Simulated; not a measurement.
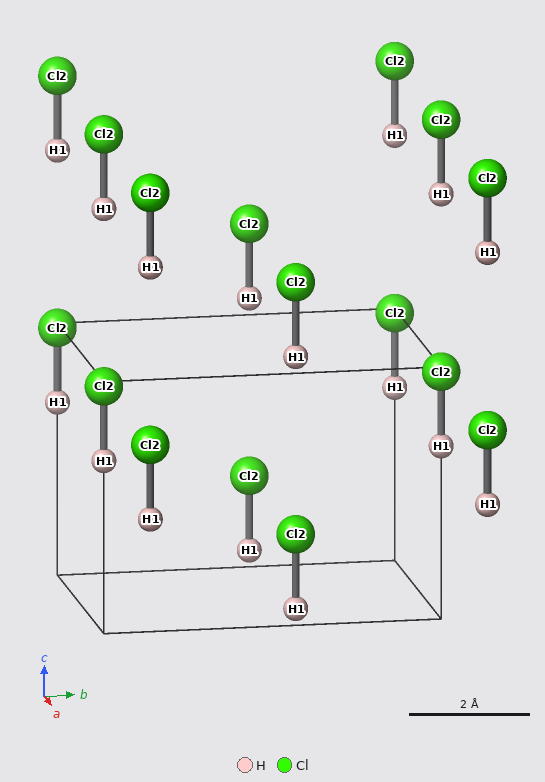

The structure (ball-and-stick view of the cell 2 times as large as that of the calculation, set on its symmetry axes, repeated 2 × 1 × 2, seen slightly off an axis; atoms are numbered from 1 in the order of the input).

## Single-point calculation, with input and output: HCl

- system: HCl (Imm2, 2 atoms in the cell)
- method: DFT r2SCAN, scalar-relativistic, plane waves, PAW, no spin polarisation

The structure derives from a Materials Project entry. Figures and captions count atoms from 1; the log counts them from 0 in places.

The program's output:
```
Engine: dft, aarch64-unknown-linux-gnu
Pseudopotentials: kind: paw
Pseudopotential: H, paw, valence charge 1, recommended cutoff 500 eV (meta_gga), H.paw
Pseudopotential: Cl, paw, valence charge 7, recommended cutoff 500 eV (meta_gga), Cl.paw
Functional definition: r2SCAN
  parameter k0 = 0.174
  parameter k1 = 0.065
  parameter a1 = 4.9479
  exchange = r2scan_x(k0 = k0, k1 = k1, a1 = a1)
  correlation = r2scan_c
Crystal: 2 atoms, lattice volume = 53.070 Å³
Basis set: ecut = 500 eV, 1363 PW (Γ), exchange–correlation on 128×128×128 points (64 copies of the dense FFT grid, shifted against one another)
Bands: 8, of which v1, the nominal top of the filled ones, is band 4 counted from 1 (3 counted from 0)
Symmetry: 4 space group operations
Space group: Imm2 (ITA 44), of the structure as read, at distance tolerance 3.8e-5 Å
k-points: 171 of 1000 (time reversal used)
Non-local potential: H, projectors of the file, l = 0: 2, l = 1: 1
Non-local potential: Cl, projectors of the file, l = 0: 2, l = 1: 2, l = 2: 2
PAW form: soft (Blöchl's): semilocal exchange-correlation on the pseudo side does not see the compensation charge
PAW frozen core: Cl, regenerated for the run's functional (the file was generated under x = pbe(κ = 0.804, μ = 0.2195149727645171), c = pbe(β = 0.06672455060314922))
PAW one-centre angular grid: H, 302 points (default); XC on 160 Gauss nodes
PAW one-centre angular grid: Cl, 302 points (default); XC on 160 Gauss nodes
Initial density: superposition of atomic densities (neutral atoms: chi_scale 0, normalization atom), corrected by the library's trained network
Initial wavefunctions: pseudopotential atomic-orbital guess
Functional: x = r2scan, c = r2scan; τ floored in thin density (d = 2e-4 eV/Å³)
SCF iter   1: F=—  HF=-1100.531604 eV  |F-HF|=—  |Δ(HF+E_count)|=         —  Δρ=3.75e-3  dr2=4.38e-3  dr2_τ=2.54e-2  ethr=1.77e-3  ⟨swp⟩=6.4  Hψ=11927  notcnv=0
preconditioner: auto → none  [insulator: Δε(μ)=5.773 eV  Ē_g=15.280 eV  σ=0.050 eV  W_gap=1.00  n_scr=8 (ndim 8)  ℏωp=14.4 eV  f_vac=0.156  D(μ)=0.00/eV (n_scr^D=0)  ε∞_Penn≈1.9]
SCF iter   2: F=—  HF=-1100.517297 eV  |F-HF|=—  |Δ(HF+E_count)|=   1.43e-2  Δρ=1.69e-3  dr2=6.98e-4  dr2_τ=3.41e-5  ethr=5.48e-5  ⟨swp⟩=2.2  Hψ=3994  notcnv=0
SCF iter   3: F=—  HF=-1100.517045 eV  |F-HF|=—  |Δ(HF+E_count)|=   2.52e-4  Δρ=3.76e-4  dr2=6.69e-5  dr2_τ=4.66e-6  ethr=8.72e-6  ⟨swp⟩=2.1  Hψ=2180  notcnv=0
SCF iter   4: F=—  HF=-1100.517052 eV  |F-HF|=—  |Δ(HF+E_count)|=   7.08e-6  Δρ=1.12e-4  dr2=2.83e-6  dr2_τ=8.31e-7  ethr=8.36e-7  ⟨swp⟩=2.7  Hψ=2111  notcnv=0
iter 5 did not close the SCF: its close was put off for the readings that it lacked (scf_convergence_deferred on its scf_iter line)
SCF iter   5: F=-1100.517056 eV  HF=-1100.517056 eV  |F-HF|=1.02e-7  |Δ(HF+E_count)|=   3.84e-6  Δρ=1.90e-5  dr2=7.62e-8  dr2_τ=4.47e-9  ethr=3.53e-8  ⟨swp⟩=3.0  Hψ=2190  notcnv=0
SCF iter   6: F=-1100.517056 eV  HF=-1100.517056 eV  |F-HF|=1.20e-9  |Δ(HF+E_count)|=   1.19e-7  Δρ=4.46e-6  dr2=8.72e-9  dr2_τ=7.27e-10  ethr=9.52e-10  ⟨swp⟩=3.0  Hψ=5312  notcnv=0
SCF 1 converged in 6 iterations: F = -1100.517056 eV  dr2 = 8.72e-9
  greatest PAW one-centre occupation: 0.930 electrons in one spin orbital (limit 2), on the Cl atom at site 1 (counted from 0), in its partial waves of l = 0
SCF converged after 6 iterations
Free energy (F): -1100.517056 eV
Harris-Foulkes:  -1100.517056 eV  (|F-HF|=1.20e-9)
Internal energy: -1100.517056 eV  (E = F + TS)
E sigma→0 (E₀):  -1100.517056 eV
Fermi energy:    -0.763938 eV
--- Per-component energies (eV) ---
  E_band       = -68.154434
  E_kinetic    = 172.542920
  E_local      = -373.324853  (includes V_loc(G=0)·N_el)
  E_nonlocal   = 30.043873
  E_hartree    = 118.268912
  E_xc         = -111.825772
  E_vxc        = -146.351414  (∫ρ·V_xc dr)
  E_paw        = -667.052580  (= ΣΔE_a)
  E_vpaw       = 4.001313  (= ΣTr[D̂ρ^β])
  E_aug_tail   = -0.000370  (compensation charges beyond the density's cutoff)
  E_vtau       = 8.397446  (kinetic-family band-sum trace: ∫τ·v_τ [+ j·A + Jᵃ·Aᵃ] dr)
  E_ewald      = -269.032780
  E_core_change = -0.136407  (= ΣΔE_core)
  E_smearing   = -0.000000  (= −TS)
  E_closure    = -0.000000  (closes the sum)
  Σ components = -1100.517056   (vs F -1100.517056, Δ=0.00e0)
--- Forces (eV/Å), atoms counted from 1 ---
  atom   1  H     -0.00000000     0.00000000     0.01039395
  atom   2  Cl    -0.00000000     0.00000000    -0.01035637
  max |Σ_I F_I| component: 3.76e-5 eV/Å
--- Stress (GPa, compression-positive) ---
       -0.227948       0.000000       0.000000
        0.000000      -0.539963       0.000000
        0.000000       0.000000       0.037591
  P = ⅓ Tr σ = -0.2434 GPa (-2.434 kbar)
--- Band table (eV; the first three rows and the last of 171) ---
  k-point 0: bands = ["-18.0202", "-7.5674", "-3.6904", "-3.6788", "2.1509", "5.7538", "8.9345", "9.8502"]
  k-point 1: bands = ["-18.0087", "-7.5767", "-3.8033", "-3.6946", "2.2839", "5.7891", "9.0054", "9.6068"]
  k-point 2: bands = ["-17.9784", "-7.6008", "-4.0931", "-3.7174", "2.5624", "5.9619", "9.0052", "9.1820"]
  k-point 170: bands = ["-17.8396", "-7.8234", "-4.6393", "-4.0725", "2.5099", "6.3225", "9.2031", "11.8320"]
--- Bader charges: 2 sites ---
  site symbol  charge [e]  shift [e]
     0      H      0.3303     0.0094
     1     Cl     -0.3303     0.0094
  estimated error of the sums over rays = 8.1e-5 e
```

The run was set up as follows.

Input file:
```yaml
crystal:
  lattice:
    - [-2.125369, 2.874181, 2.171904]
    - [2.125369, -2.874181, 2.171904]
    - [2.125369, 2.874181, -2.171904]
  atoms:
    - { symbol: H, position: [0.686524, 0.686524, 0.0] }
    - { symbol: Cl, position: [0.981476, 0.981476, 0.0] }
basis:
  ecutwfc: 500
  fft_grid_basis: typed
kpoints:
  mp_grid: { grid: [10, 10, 10] }
hamiltonian:
  xc: r2scan
  pseudopotentials: { kind: paw }
scf:
  occupations: { method: gaussian, width: 0.05 }
output:
  forces: true
  stress: true
  eigenvalues: true
  bader: true
  write_density: true
  volumetric_format: npy
  elf: true
```

Command:
```bash
dft run input.yaml --threads 1 --pin off --max-ram 2560MiB --backend cpu --events-out ev --progress --plain --runs-dir out
```

Results in brief:

```tsv
quantity	value
outcome	converged
space group (tolerance 0.01 Å)	Imm2 (44)
electrons treated	8
free energy	−1100.5171 eV
Fermi energy	−0.764 eV
gap on the k-point mesh	5.83 eV
pressure	−0.24 GPa
largest force (length of the vector)	0.010 eV/Å
hardware	1 thread of Arm Neoverse V1, 112 GiB of memory available, shared host
wall time	48 s
peak memory	0.54 GiB
```
